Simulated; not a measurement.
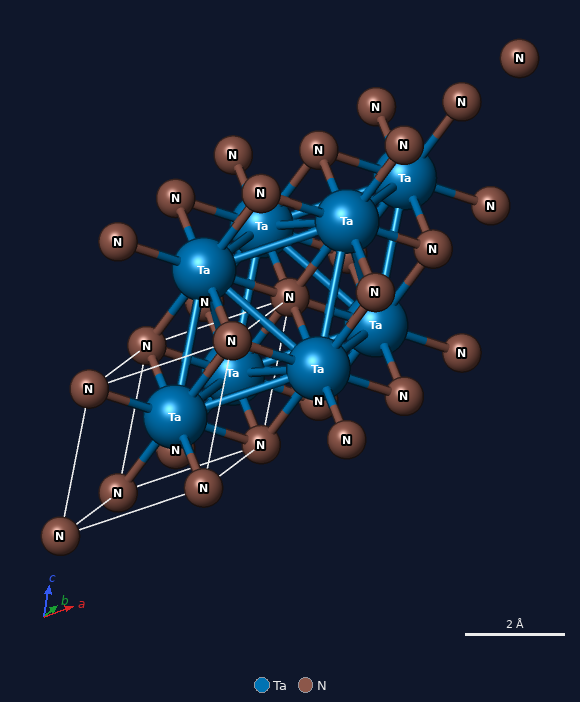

Figure 1. The structure (ball-and-stick view of the reduced cell, repeated 2 × 2 × 2, seen slightly off an axis).

## TaN: single-point calculation

The run: single-point calculation of TaN (2 atoms in the cell). Method and program: DFT, PBEsol, plane waves, PAW, no spin polarisation.

The structure derives from an entry of the Crystallography Open Database.

## The program's output
```
Warning: scf.convergence.dr2_threshold = 1e-6 eV is looser than this run's default, which is 1e-7 eV or tighter. The error in the forces grows as the threshold's square root, so leave the key out unless less accurate forces are enough
Warning: output.stress: scf.convergence.dr2_threshold = 1e-6 eV is looser than the 2e-10 eV advised for a printed stress (1e-10 eV for each atom of the cell: 2). What an SCF threshold leaves in a stress goes as its square root, and in the free energy as the threshold itself, and one threshold admits the most on a small cell: of the crystals measured, under no hybrid functional and no lock of the moments, on runs that ended without the residual-converged pass, on stresses that held no estimate of that error, the worst erred by over 100 MPa in a component at 1e-7 eV an atom and by under 5 at 1e-10. Set scf.convergence.dr2_threshold to 2e-10 eV or tighter. The threshold is an SCF's pass mark: one that does not reach it within its budget of iterations ends unconverged, or closes short of it on a stop that the run arms, and scf.convergence.dr2_threshold's page says what that costs each kind of run
Engine: dft, x86_64-unknown-linux-gnu
Pseudopotentials: kind: paw
Pseudopotential: Ta, paw, valence charge 13, recommended cutoff 420 eV (normal), Ta.paw
Pseudopotential: N, paw, valence charge 5, recommended cutoff 420 eV (normal), N.paw
Functional definition: PBEsol
  exchange = pbesol_x
  correlation = pbesol_c
Crystal: 2 atoms, lattice volume = 20.866 Å³
Basis set: ecut = 420 eV, 411 PW (Γ), exchange–correlation on 48×48×48 points (8 copies of the dense FFT grid, shifted against one another)
Bands: 13, of which v1, the nominal top of the filled ones, is band 9 counted from 1 (8 counted from 0)
Symmetry: 4 space group operations
Space group: C2/m (ITA 12), of the structure as read, at distance tolerance 2.8e-5 Å
k-points: 554 of 2016
Non-local potential: Ta, projectors of the file, l = 0: 3, l = 1: 2, l = 2: 2, l = 3: 1
Non-local potential: N, projectors of the file, l = 0: 2, l = 1: 2, l = 2: 1
PAW form: soft (Blöchl's): semilocal exchange-correlation on the pseudo side does not see the compensation charge
PAW frozen core: Ta, regenerated for the run's functional, and the local potential with it (the file was generated under x = pbe(κ = 0.804, μ = 0.2195149727645171), c = pbe(β = 0.06672455060314922))
PAW frozen core: N, regenerated for the run's functional, and the local potential with it (the file was generated under x = pbe(κ = 0.804, μ = 0.2195149727645171), c = pbe(β = 0.06672455060314922))
PAW one-centre angular grid: Ta, 590 points (default); XC on 64 Gauss nodes
PAW one-centre angular grid: N, 110 points (default); XC on 64 Gauss nodes
Initial density: superposition of atomic densities (neutral atoms: chi_scale 0, normalization atom), corrected by the library's trained network
Initial wavefunctions: pseudopotential atomic-orbital guess
Functional: x = pbesol(κ = 0.804, μ = 0.12345679012345678), c = pbesol(β = 0.046)
SCF iter   1: F=—  HF=-10187.071495 eV  |F-HF|=—  |Δ(HF+E_count)|=         —  Δρ=1.46e-2  dr2=4.58e-2  ethr=1.77e-3  ⟨swp⟩=5.6  Hψ=85445  notcnv=0  defer=352
automatic band count: the SCF goes on with 17 bands, as 13 were too few: the levels above may hold too much charge
preconditioner: auto → none  [metal: Δε(μ)=0.018 eV  Ē_g=15.695 eV  σ=0.100 eV  W_gap=0.10  n_scr=8 (ndim 8)  ℏωp=25.7 eV  f_vac=0.000  D(μ)=0.79/eV (n_scr^D=8)  sad-step TF]
SCF iter   2: F=—  HF=-10187.065142 eV  |F-HF|=—  |Δ(HF+E_count)|=   6.35e-3  Δρ=9.57e-3  dr2=2.15e-2  ethr=2.54e-4  ⟨swp⟩=1.0  Hψ=13850  notcnv=0  defer=356
SCF iter   3: F=—  HF=-10187.059929 eV  |F-HF|=—  |Δ(HF+E_count)|=   5.21e-3  Δρ=9.11e-4  dr2=1.22e-4  ethr=1.19e-4  ⟨swp⟩=2.1  Hψ=10098  notcnv=0  defer=356
SCF iter   4: F=—  HF=-10187.059862 eV  |F-HF|=—  |Δ(HF+E_count)|=   6.73e-5  Δρ=1.18e-4  dr2=3.58e-6  ethr=6.78e-7  ⟨swp⟩=2.5  Hψ=13049  notcnv=0  defer=356
iter 5 did not close the SCF: its close was put off for the readings that it lacked (scf_convergence_deferred on its scf_iter line)
SCF iter   5: F=-10187.059861 eV  HF=-10187.059861 eV  |F-HF|=2.03e-9  |Δ(HF+E_count)|=   1.06e-6  Δρ=1.44e-5  dr2=1.59e-8  ethr=1.99e-8  ⟨swp⟩=2.7  Hψ=12371  notcnv=0  defer=356
SCF iter   6: F=-10187.059861 eV  HF=-10187.059861 eV  |F-HF|=2.55e-10  |Δ(HF+E_count)|=   4.00e-9  Δρ=1.90e-6  dr2=1.30e-10  ethr=8.81e-11  ⟨swp⟩=5.1  Hψ=39028  notcnv=0
SCF 1 converged in 6 iterations: F = -10187.059861 eV  dr2 = 1.30e-10
  greatest PAW one-centre occupation: 1.000 electrons in one spin orbital (limit 2), on the Ta atom at site 0 (counted from 0), in its partial waves of l = 0
```

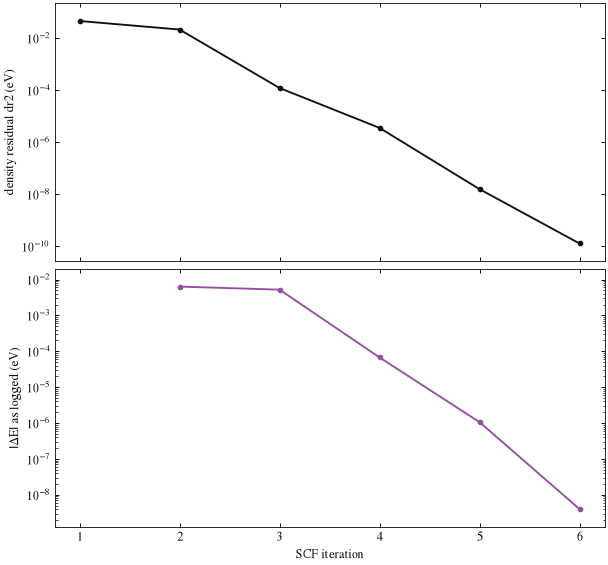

Figure 2. Convergence of the self-consistent field: density residual dr2 and size of the energy change against the SCF iteration. The residual falls at every step.

```
SCF converged after 6 iterations
Free energy (F): -10187.059861 eV
Harris-Foulkes:  -10187.059861 eV  (|F-HF|=2.55e-10)
Internal energy: -10187.055860 eV  (E = F + TS)
E sigma→0 (E₀):  -10187.057860 eV
Entropy (-TS):   -0.004001 eV (-2.000 meV/atom)
Fermi energy:    21.945215 eV
--- Per-component energies (eV) ---
  E_band       = -39.409810
  E_kinetic    = 501.922228
  E_local      = -571.959344  (includes V_loc(G=0)·N_el)
  E_nonlocal   = 63.024349
  E_hartree    = 192.665525
  E_xc         = -278.517849
  E_vxc        = -282.500588  (∫ρ·V_xc dr)
  E_paw        = -8395.649208  (= ΣΔE_a)
  E_vpaw       = -135.227758  (= ΣTr[D̂ρ^β])
  E_aug_tail   = 0.000243  (compensation charges beyond the density's cutoff)
  E_ewald      = -1698.783548
  E_core_change = 0.241745  (= ΣΔE_core)
  E_smearing   = -0.004001  (= −TS)
  E_closure    = 0.000000  (closes the sum)
  Σ components = -10187.059861   (vs F -10187.059861, Δ=0.00e0)
--- Forces (eV/Å), atoms counted from 1 ---
  atom   1  Ta    -0.00000000     0.00000000     0.00000000
  atom   2  N     -0.00000000     0.00000000     0.00000000
  max |Σ_I F_I| component: 6.31e-30 eV/Å
--- Stress (GPa, compression-positive) ---
        2.107988      -0.155518      -0.016340
       -0.155518       1.928412       0.009434
       -0.016340       0.009434       0.011778
  P = ⅓ Tr σ = 1.3494 GPa (13.494 kbar)
--- Band table (eV; the first three rows and the last of 554) ---
  k-point 0: bands = ["-47.3966", "-13.6558", "-13.6340", "-13.6309", "3.0334", "18.0894", "18.1428", "18.1439", "19.7012", "19.8529", "19.8541", "22.0209", "22.0281", "23.6650", "31.1158", "46.3842", "46.4631"]
  k-point 1: bands = ["-47.3937", "-13.7048", "-13.6381", "-13.6351", "3.1611", "17.4172", "17.6992", "17.7004", "20.0280", "20.0614", "20.0624", "22.5323", "22.5399", "24.0268", "31.4904", "44.3957", "45.4376"]
  k-point 2: bands = ["-47.3853", "-13.8396", "-13.6497", "-13.6468", "3.5260", "16.1627", "16.8462", "16.8480", "20.4657", "20.5277", "20.5305", "23.7260", "23.7347", "24.9235", "32.5074", "41.7948", "43.3549"]
  k-point 553: bands = ["-47.3333", "-14.5703", "-13.7375", "-13.7246", "6.2078", "11.4296", "14.1840", "14.2792", "23.8207", "24.0461", "24.1164", "25.7949", "29.7244", "29.7765", "33.9325", "33.9467", "34.1295"]
```

This output came from the following input.

## The input
```yaml
crystal:
  lattice:
    - [3.0806201195, 1.111e-07, -0.0010888769]
    - [-1.5403099635, 2.6678953384, 0.0010888769]
    - [-1.54120766, 0.8898166573, 2.53950239]
  atoms:
    - { symbol: Ta, position: [0.5, 0.5, 0.5] }
    - { symbol: "N", position: [0.0, 0.0, 0.0] }
basis:
  ecutwfc: 420
kpoints:
  mp_grid: { grid: [12, 12, 14] }
hamiltonian:
  xc: pbesol
scf:
  occupations: { method: gaussian, width: 0.1 }
  convergence: { dr2_threshold: 1.0e-06 }
output:
  forces: true
  eigenvalues: true
  stress: true
```

Launch command:
```bash
dft run input.yaml --threads 2 --pin off --max-ram 5120MiB --backend cpu --events-out ev --progress --plain --runs-dir out
```

## Summary

| quantity | value |
| --- | --- |
| outcome | converged |
| space group (tolerance 0.01 Å) | R-3m (166) |
| electrons treated | 18 |
| free energy | −10187.0599 eV |
| Fermi energy | 21.945 eV |
| gap on the k-point mesh | none (metallic) |
| pressure | 1.35 GPa |
| largest force (length of the vector) | under 0.001 eV/Å |
| hardware | 2 threads of AMD EPYC (Zen 3), 32 GiB of memory available, shared host |
| wall time | 4.5 s (CPU time 8.7 s) |
| peak memory | 0.51 GiB |

## Notes

Settings chosen away from the usual ones: scf.convergence.dr2_threshold set to 1e-06. Warnings of the run: the SCF threshold is loose for the printed forces; the SCF threshold is looser than advised for the printed stress. Spin–orbit coupling is left out, which matters for Ta.
